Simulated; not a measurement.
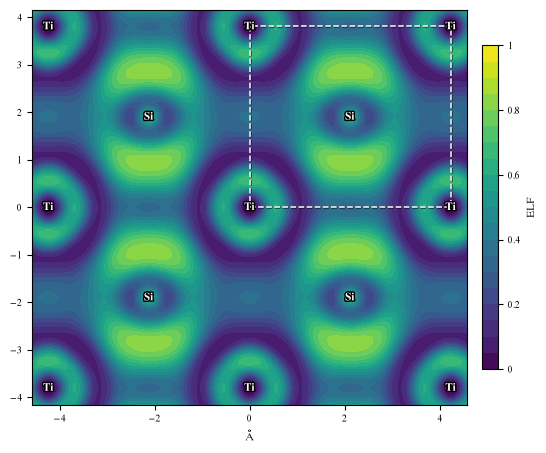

TiSi. ELF on the (100) plane of the conventional cell.

Space group Cmmm; a structure from a database of computed crystals, not necessarily the ambient phase.

Computed with an electronic-structure code, Kohn-Sham DFT of a periodic cell, HSE03, built-in PAW.

In a PAW calculation such maps are meaningful between the atoms, not at the nuclei.

Describe what can be read from this map.

Answer.
- Atoms in the plane: Ti and Si.
- Ti–Si (2.85 Å): the ELF peaks at about 0.70 in the valence shell of Si, 1.0 Å from its nucleus, and is about 0.35 at the midpoint.
- The features right at Ti lie inside the PAW spheres, where the map follows smoothed inner orbitals and isn't to be read closely.

Does the calculation make it a metal, or give it a gap?

Answer. It is gapless in this calculation (a metal or semimetal).

The HSE03 band structure behind this (2 atoms in its input) took 86 s of wall time on one NVIDIA H100 GPU, with 2 threads of AMD EPYC 7R13 (Zen 3). The host was shared, so the time is rough. The program was a development build.
